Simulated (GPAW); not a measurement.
# Quasiparticle gap of BaS (Fm-3m) in GPAW, part 2 of 2

Wanted: ground state, empty states, screening and self-energy for BaS (Fm-3m).

GPAW 26.7.0; PBE and many-body steps on it, plane waves. Known limits of the many-body steps: not at the basis limit; no spin-orbit coupling.

So far. Step 3 (Bands along the symmetry lines): The gap is 2.132 eV, as in the run before at this level. Step 4 (Empty states on the mesh, 4×4×4 mesh, 778 bands): On this mesh the gap is 2.132 eV.

### Step 5. Screening and self-energy, 4×4×4 mesh, 357 bands, screening to 180 eV

Now the one-shot GW correction: screening in the RPA, then the self-energy of the levels asked for.

This step: G0W0 on PBE, plane waves, PAW.

The input, run.py:

```python
import json
import numpy as np
from gpaw.mpi import world
from gpaw.response.g0w0 import G0W0

gw = G0W0('full.gpw',
    filename='gw',
    kpts=[0, 5],
    bands=(6, 10),
    ecut=180,
    nbands=357,
    integrate_gamma='WS',
    ppa=True)
gw.calculate()
res = {mode: {k: v for k, v in r.items() if k != 'sigma_eskwn'}
       for mode, r in gw.all_results.items()}

if world.rank == 0:
    with open('result.json', 'w') as f:
        json.dump(res, f, default=lambda x: x.tolist())
```

Launch:

```
$ mpirun -n 4 gpaw python run.py
```

Numbers of over 12 decimals in the logs are rounded to 6 here.

Output:

```text
Using integrator: PointIntegrator
FrequencyGridDescriptor(from 0.000+0.000j to 0.000+27.211j eV, 2 points)
Nonperiodic BCs:  [False False False]
Using integrator: PointIntegrator
FrequencyGridDescriptor(from 0.000+0.000j to 0.000+27.211j eV, 2 points)
Nonperiodic BCs:  [False False False]
  ___  _ _ _
 |   || | | |
 | | || | | |
 |__ ||_____|
 |___|

BZ k-points: Symmetries present (total): 48

  [... matrices ...]
64 k-points: 4 x 4 x 4 Monkhorst-Pack grid + [1/8,1/8,1/8]
8 k-points in the irreducible part of the Brillouin zone
       k-points in crystal coordinates                weights
   0:     0.00000000    0.00000000    0.00000000          1/64
   1:     0.25000000    0.25000000    0.00000000          6/64
   2:     0.25000000    0.25000000    0.25000000          8/64
   3:     0.50000000    0.25000000   -0.25000000          6/64
   4:     0.50000000    0.25000000    0.25000000         12/64
   5:     0.50000000    0.50000000    0.00000000          3/64
   6:     0.50000000    0.50000000    0.25000000         24/64
   7:     0.50000000    0.50000000    0.50000000          4/64

Distributing spins, k-points and bands (1 x 2 x 4) over 4 processes
Number of blocks: 1

Quasi particle states:
k-points (IBZ indices): [0, 5]
Band range: (6, 10)
  [... matrices ...]
Computational parameters:
Plane wave cut-off: 180 eV
Number of bands: 357
Coulomb cutoff: None
Broadening: 0.1 eV

fxc modes: GW
Kernel: RPA
Using Godby-Needs plasmon-pole approximation:
  Fitting energy: i*E0, E0 = 1.000 Hartree
Summing all q:

Calculating screened Coulomb potential
No Coulomb truncation
FrequencyGridDescriptor(from 0.000+0.000j to 0.000+27.211j eV, 2 points)
Removing empty qpoint cache files...

Calculating chi0 body with:
    Ground state adapter containing:
    Number of spins: 1
    Number of kpoints: 64
    Number of irreducible kpoints: 8
    Number of completely occupied states: 8
    Number of partially occupied states: 8
    Occupied states memory: 1.6875 M / cpu

    Linear response parametrization:
    q_c: [0.0, 0.0, 0.0]
    Number of frequency points: 2
    Planewave cutoff: 180.0
    Number of bands: 357
    Number of planewaves: 339
    Broadening (eta): 1e-06
    comm.size: 4
    kncomm.size: 4
    blockcomm.size: 1

    Memory estimate of potentially large arrays:
        chi0_wGG: 3.507111 M / cpu
Integrating chi0 body.

Symmetries of q_c:
    Direct symmetries (Uq -> q): 48
    Indirect symmetries (TUq -> q): 0
In total 48 allowed symmetries.

  [... matrices ...]
8 groups of equivalent kpoints. 87.5% reduction.

Integral kind: response function
Integrating chi0 head and wings.

Symmetries of q_c:
    Direct symmetries (Uq -> q): 48
    Indirect symmetries (TUq -> q): 0
In total 48 allowed symmetries.

  [... matrices ...]
8 groups of equivalent kpoints. 87.5% reduction.

Integral kind: response function wings

Calculating chi0 body with:
    Ground state adapter containing:
    Number of spins: 1
    Number of kpoints: 64
    Number of irreducible kpoints: 8
    Number of completely occupied states: 8
    Number of partially occupied states: 8
    Occupied states memory: 1.6875 M / cpu

    Linear response parametrization:
[... the further q-points ...]

Results:
f:      Occupation numbers
eps:     KS-eigenvalues [eV]
vxc:     KS vxc [eV]
exx:     Exact exchange [eV]
sigma:   Self-energies [eV]
dsigma:  Self-energy derivatives
Z:       Renormalization factors
qp:      QP-energies [eV]

k-point 0 (0): (0.000, 0.000, 0.000)                GW
band       f     eps     vxc     exx   sigma  dsigma       Z      qp
                                                                   GW
   6   1.000   4.862 -14.538 -17.551   1.584  -0.277   0.783   3.743
   7   1.000   4.862 -14.538 -17.551   1.584  -0.277   0.783   3.743
   8   0.000   8.483  -9.616  -5.634  -3.808  -0.205   0.830   8.627
   9   0.000   8.753  -9.953  -5.440  -3.932  -0.205   0.830   9.234

k-point 1 (5): (0.500, 0.500, 0.000)                GW
band       f     eps     vxc     exx   sigma  dsigma       Z      qp
                                                                   GW
   6   1.000   4.732 -14.595 -17.680   1.632  -0.275   0.784   3.593
   7   1.000   4.732 -14.595 -17.680   1.632  -0.275   0.784   3.593
   8   0.000   6.994  -8.659  -4.825  -3.551  -0.201   0.832   7.230
   9   0.000  10.812 -12.593  -7.512  -4.113  -0.214   0.824  11.609
```

It took 3.4 min on 4 MPI ranks of Arm Neoverse V1, shared host; peak memory 1.6 GiB; 14 min of CPU time.

This step gave:

- G0W0 gap on the points computed: 3.487 eV
- least direct G0W0 gap on the computed points: 3.637 eV
- Z at the valence top: 0.7828
- Z at the conduction bottom: 0.8325
- starting gap on the mesh: 2.132 eV
- k of the valence top: 0, 0, 0
- k of the conduction bottom: 0.5, 0.5, 0

The gap on the mesh goes from 2.13 eV to 3.49 eV, a correction of +1.35 eV.

Limits: finite bands, cutoff and mesh; no spin-orbit coupling. v1 is the top filled band, c1 the lowest empty one. The levels before and after the correction (eV, zero at the valence-band top of each column):

```csv
,conduction bottom,valence top
Kohn-Sham,2.13,0.00
G0W0,3.49,0.00
```

```csv
,level,energy (eV)
Kohn-Sham,Γ v2-v1,0.000
Kohn-Sham,Γ c1,3.621
Kohn-Sham,Γ c2,3.891
Kohn-Sham,(0.5 0.5 0) v2-v1,-0.130
Kohn-Sham,(0.5 0.5 0) c1,2.132
Kohn-Sham,(0.5 0.5 0) c2,5.950
G0W0,Γ v2-v1,0.000
G0W0,Γ c1,4.884
G0W0,Γ c2,5.491
G0W0,(0.5 0.5 0) v2-v1,-0.150
G0W0,(0.5 0.5 0) c1,3.487
G0W0,(0.5 0.5 0) c2,7.865
```

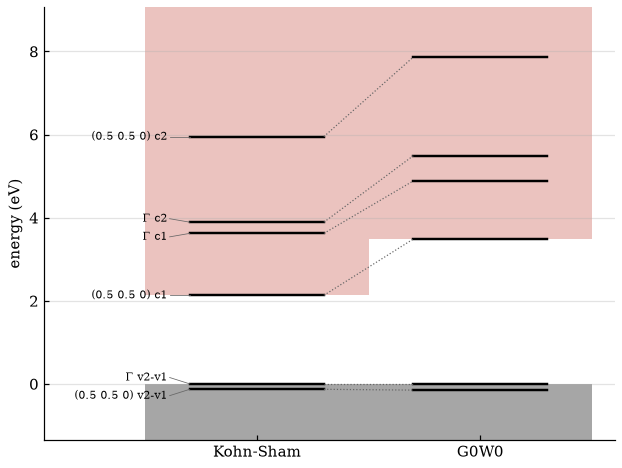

Levels before and after the correction. Shaded: valence and conduction bands.

### Step 6. Where the time went

Times are wall times on 4 MPI ranks of Arm Neoverse V1, shared host, good to a factor of about two.

```csv
step,time,share,memory (GiB)
ground state,5.8 s,2 %,0.62
bands along the symmetry lines,9.2 s,4 %,0.67
empty states on the mesh,14 s,6 %,1.4
screening and self-energy,3.4 min,88 %,1.6
```

### Step 7. Summary of results

```json
{
 "PBE gap": "2.13 eV, indirect",
 "G0W0 gap on the mesh": "3.49 eV",
 "GW settings": "4×4×4 mesh, 357 bands, screening to 180 eV, Godby-Needs plasmon pole",
 "known limits": "not at the basis limit; no spin-orbit coupling"
}
```

In words: G0W0 moves the gap on the mesh from 2.13 eV to 3.49 eV (+1.35 eV), with Z of 0.78 and 0.83 at the edges. Only 2 of the mesh's irreducible points were corrected, so a valley elsewhere could overtake. The dearest step here is «screening and self-energy». Bands and cutoff are finite, so the gap is not at the basis limit. The miss can reach some tenths of an eV and take either sign; the mesh is an error of its own. These stock PAW sets were not made for GW. In the G0W0 run levels were corrected at 2 k points alone, so a gap called «on the mesh» is the least over those, and an edge elsewhere would be missed. The many-body steps are scalar-relativistic: spin-orbit coupling is not in them.

[Paths, hosts, dates, memory and timing lines, banners, echoed tables and standing remarks are left out of the program output.]

[Logs are printed without paths, hosts, clocks, repeated set-up lines and the standing remarks that a program may print on its own settings, such as how far it seeks lower states.]

[Runs of the session that timed out or met a known fault of the program may be left out.]

[Hosts, paths, dates, database ids (printed as entryN), source tags and the programs' standing remarks are cut or masked in the printed files.]
